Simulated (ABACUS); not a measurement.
## NaCl: single-point calculation at one volume of an equation of state (part 1 of 2)

- system: NaCl (2 atoms in the cell)
- method: Kohn-Sham DFT of a periodic cell, HCTH407, PseudoDojo NC SR 0.4.1 PBE standard, no spin polarisation (ABACUS 3.10.1)

The structure derives from a Materials Project entry. It belongs to a series of runs on one base structure; here: volume scaled by 0.94.

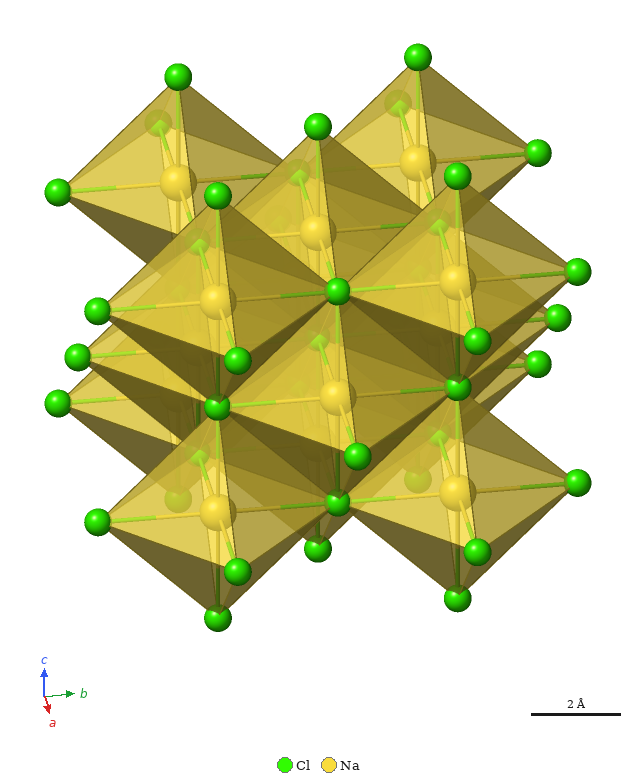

Fig. 1: The input geometry (polyhedral view of the cell 4 times as large as that of the calculation, set on its symmetry axes, seen at an oblique angle; polyhedra are completed across the faces of the cell).

**The input**
```
INPUT_PARAMETERS
suffix              NaCl
calculation         scf
basis_type          pw
pseudo_dir          ./
symmetry            1
dft_functional      GGA_XC_HCTH_407
ecutwfc             89
pseudo_rcut         10
nspin               1
nbands              12
ks_solver           dav
smearing_method     fd
smearing_sigma      0.00367493
scf_thr             1e-08
scf_nmax            100
mixing_type         broyden
mixing_beta         0.7
cal_force           1
cal_stress          1
kpar                4
```

**File STRU**
```
ATOMIC_SPECIES
Cl 35.4500 Cl.upf
Na 22.9898 Na.upf

LATTICE_CONSTANT
1.8897261246

LATTICE_VECTORS
0.0000000000 2.7370255149 2.7370255149
2.7370255149 0.0000000000 2.7370255149
2.7370255149 2.7370255149 0.0000000000

ATOMIC_POSITIONS
Direct

Cl
0.0
1
0.5000000000 0.5000000000 0.5000000000 1 1 1

Na
0.0
1
0.0000000000 0.0000000000 0.0000000000 1 1 1
```

**File KPT**
```
K_POINTS
0
Gamma
6 6 6 0 0 0
```

Hardware: 4 threads of Intel Xeon (Granite Rapids), 64 GiB of memory available, shared host.

Launched with:
```bash
OMP_NUM_THREADS=1 mpirun -np 4 abacus > log
```

**The program's output**
```
ABACUS v3.10.1

               Atomic-orbital Based Ab-initio Computation at UStc

 ------------------------------------------------------------------------------------

 READING GENERAL INFORMATION
                           global_out_dir = OUT.NaCl/
                           global_in_card = INPUT
                               pseudo_dir = ./
                              orbital_dir =
                                    DSIZE = 4
                                    GSIZE = 1

 READING UNITCELL INFORMATION
                                    ntype = 2
                  lattice constant (Bohr) = 1.88973
              lattice constant (Angstrom) = 1

 READING ATOM TYPE 1
                               atom label = Cl
                      L=0, number of zeta = 1
                      L=1, number of zeta = 1
                      L=2, number of zeta = 1
             number of atom for this type = 1

 READING ATOM TYPE 2
                               atom label = Na
                      L=0, number of zeta = 1
                      L=1, number of zeta = 1
                      L=2, number of zeta = 1
             number of atom for this type = 1

                        TOTAL ATOM NUMBER = 2
DIRECT COORDINATES
    atom                   x                   y                   z     mag                  vx                  vy                  vz
taud_Cl1            0.5000000000        0.5000000000        0.5000000000  0.0000        0.0000000000        0.0000000000        0.0000000000
taud_Na1            0.0000000000        0.0000000000        0.0000000000  0.0000        0.0000000000        0.0000000000        0.0000000000

                          Volume (Bohr^3) = 276.734
                             Volume (A^3) = 41.0078

 Lattice vectors: (Cartesian coordinate: in unit of a_0)
                   +0            +2.73703            +2.73703
             +2.73703                  +0            +2.73703
             +2.73703            +2.73703                  +0
 Reciprocal vectors: (Cartesian coordinate: in unit of 2 pi/a_0)
             -0.18268            +0.18268            +0.18268
             +0.18268            -0.18268            +0.18268
             +0.18268            +0.18268            -0.18268
 The esolver type has been set to : ksdft_pw

                PAO radial cut off (Bohr) = 10

 Read in pseudopotential file is Cl.upf
                     pseudopotential type = NC
          exchange-correlation functional = PBE
                 nonlocal core correction = 1
                        valence electrons = 7
                                     lmax = 2
                           number of zeta = 2
                     number of projectors = 6
                           L of projector = 0
                           L of projector = 0
                           L of projector = 1
                           L of projector = 1
                           L of projector = 2
                           L of projector = 2
 XC functional updated to : GGA_XC_HCTH_407
          exchange-correlation functional = GGA_XC_HCTH_407
                PAO radial cut off (Bohr) = 10

 Read in pseudopotential file is Na.upf
                     pseudopotential type = NC
          exchange-correlation functional = PBE
                 nonlocal core correction = 0
                        valence electrons = 9
                                     lmax = 1
                           number of zeta = 3
                     number of projectors = 4
                           L of projector = 0
                           L of projector = 0
                           L of projector = 1
                           L of projector = 1
 XC functional updated to : GGA_XC_HCTH_407
          exchange-correlation functional = GGA_XC_HCTH_407
     initial pseudo atomic orbital number = 9

 SETUP THE ELECTRONS NUMBER
            electron number of element Cl = 7
      total electron number of element Cl = 7
            electron number of element Na = 9
      total electron number of element Na = 9
            AUTOSET number of electrons:  = 16
                           occupied bands = 8
                                   NBANDS = 12
                                   NLOCAL = 18

%%%%%%%%%%%%%%%%%%%%%%%%%%%%%%%%%%%%%%%%%%%%%%%%%%%%%%%%%%%%%%%%%%%%%%%%%%%%%%%%%%%%%%%%%%%%%%%%%%%%%%%%%%
 Warning: the number of valence electrons in pseudopotential > 1 for Na: [Ne] 3s1
 Pseudopotentials with additional electrons can yield (more) accurate outcomes, but may be less efficient.
 If you're confident that your chosen pseudopotential is appropriate, you can safely ignore this warning.
%%%%%%%%%%%%%%%%%%%%%%%%%%%%%%%%%%%%%%%%%%%%%%%%%%%%%%%%%%%%%%%%%%%%%%%%%%%%%%%%%%%%%%%%%%%%%%%%%%%%%%%%%%

 SETUP THE PLANE WAVE BASIS
 energy cutoff for charge/potential (unit:Ry) = 356
            fft grid for charge/potential = [ 45, 45, 45 ]
                        fft grid division = [ 1, 1, 1 ]
        big fft grid for charge/potential = [ 45, 45, 45 ]
                                     nbxx = 91125
                                     nrxx = 91125

 SETUP PLANE WAVES FOR CHARGE/POTENTIAL
                    number of plane waves = 31283
                         number of sticks = 1303

 PARALLEL PW FOR CHARGE/POTENTIAL
     PROC   COLUMNS(POT)             PW
        1           1303          31283
 --------------- sum -------------------
        1           1303          31283
                            number of |g| = 324
                                  max |g| = 32.1706
                                  min |g| = 0

----------- Double Check Mixing Parameters Begin ------------
mixing_type: broyden
mixing_beta: 0.7
mixing_gg0: 1
mixing_gg0_min: 0.1
mixing_ndim: 8
----------- Double Check Mixing Parameters End ------------

 LATTICE VECTORS: (CARTESIAN COORDINATE: IN UNIT OF A0)
                   +0            +2.73703            +2.73703
             +2.73703                  +0            +2.73703
             +2.73703            +2.73703                  +0
                       right hand lattice = 1
                                   NORM_A = 3.87074
                                   NORM_B = 3.87074
                                   NORM_C = 3.87074
                           ALPHA (DEGREE) = 60
                           BETA  (DEGREE) = 60
                           GAMMA (DEGREE) = 60

 The lattice vectors have been changed (STRU_SIMPLE.cif)

(for optimal symmetric configuration:)
                             BRAVAIS TYPE = 3
                     BRAVAIS LATTICE NAME = 03. Cubic F (face-centered)
                                    ibrav = 3
                                    IBRAV = 3
                                  BRAVAIS = FACE CENTERED CUBIC
                       LATTICE CONSTANT A = 5.47405
Original cell was already a primitive cell.
                        ROTATION MATRICES = 48
              PURE POINT GROUP OPERATIONS = 48
                   SPACE GROUP OPERATIONS = 48
                              POINT GROUP = O_h
               POINT GROUP IN SPACE GROUP = O_h

 SETUP K-POINTS
                                    nspin = 1
                   Input type of k points = Monkhorst-Pack(Gamma)
                                   nkstot = 216
                       right hand lattice = 1
(for reciprocal lattice: )
                             BRAVAIS TYPE = 2
                     BRAVAIS LATTICE NAME = 02. Cubic I (body-centered)
                                    ibrav = 2
                       right hand lattice = 1
(for k-lattice: )
                             BRAVAIS TYPE = 2
                     BRAVAIS LATTICE NAME = 02. Cubic I (body-centered)
                                    ibrav = 2
                       right hand lattice = 1
                        ROTATION MATRICES = 48
                               nkstot_ibz = 16
K-POINTS REDUCTION ACCORDING TO SYMMETRY
     IBZ    DIRECT_X    DIRECT_Y    DIRECT_Z  WEIGHT  ibz2bz
       1  0.00000000  0.00000000  0.00000000  0.0046       0
       2  0.16666667  0.16666667  0.16666667  0.0370       1
       3  0.33333333  0.33333333  0.33333333  0.0370       2
       4  0.50000000  0.50000000  0.50000000  0.0185       3
       5  0.16666667  0.16666667  0.00000000  0.0278       7
       6  0.33333333  0.33333333  0.16666667  0.1111       8
       7  0.50000000  0.50000000  0.33333333  0.1111       9
       8  0.50000000  0.33333333  0.33333333  0.1111      10
       9  0.33333333  0.16666667  0.16666667  0.0556      11
      10  0.33333333  0.33333333  0.00000000  0.0278      14
      11  0.50000000  0.50000000  0.16666667  0.1111      15
      12 -0.33333333  0.33333333  0.33333333  0.0556      16
      13  0.50000000  0.50000000  0.00000000  0.0139      21
      14  0.50000000  0.33333333  0.16666667  0.1111      51
      15  0.50000000  0.33333333 -0.33333333  0.1111      52
      16  0.50000000  0.33333333 -0.16666667  0.0556      58

                               nkstot now = 16
[... K-POINTS DIRECT COORDINATES: 16 rows ...]

           k-point number in this process = 4
       minimum distributed K point number = 4
[... stars of the k points ...]

[... K-POINTS CARTESIAN COORDINATES: 4 rows ...]

[... K-POINTS DIRECT COORDINATES: 4 rows ...]

 SETUP PLANE WAVES FOR WAVE FUNCTIONS
     energy cutoff for wavefunc (unit:Ry) = 89
              fft grid for wave functions = [ 45, 45, 45 ]
                    number of plane waves = 4645
                         number of sticks = 367

 PARALLEL PW FOR WAVE FUNCTIONS
     PROC   COLUMNS(POT)             PW
        1            367           4645
 --------------- sum -------------------
        1            367           4645

 SETUP NONLOCAL PSEUDOPOTENTIALS IN PLANE WAVE BASIS
 Cl non-local projectors:
 projector 1 L=0
 projector 2 L=0
 projector 3 L=1
 projector 4 L=1
 projector 5 L=2
 projector 6 L=2
 Na non-local projectors:
 projector 1 L=0
 projector 2 L=0
 projector 3 L=1
 projector 4 L=1
      TOTAL NUMBER OF NONLOCAL PROJECTORS = 26

 Init Non-Local PseudoPotential table :
 Init Non-Local-Pseudopotential done.

                                     npwx = 3906

 Make real space PAO into reciprocal space.
       max mesh points in Pseudopotential = 1001
     dq(describe PAO in reciprocal space) = 0.01
                                    max q = 1136

 number of pseudo atomic orbitals for Cl is 2

 number of pseudo atomic orbitals for Na is 3
WARNING: norm of atomic wavefunction # 3 of atomic type Na is 0.996862, renormalized

 -------------------------------------------
 SELF-CONSISTENT
 -------------------------------------------
                                 init_chg = atomic
```
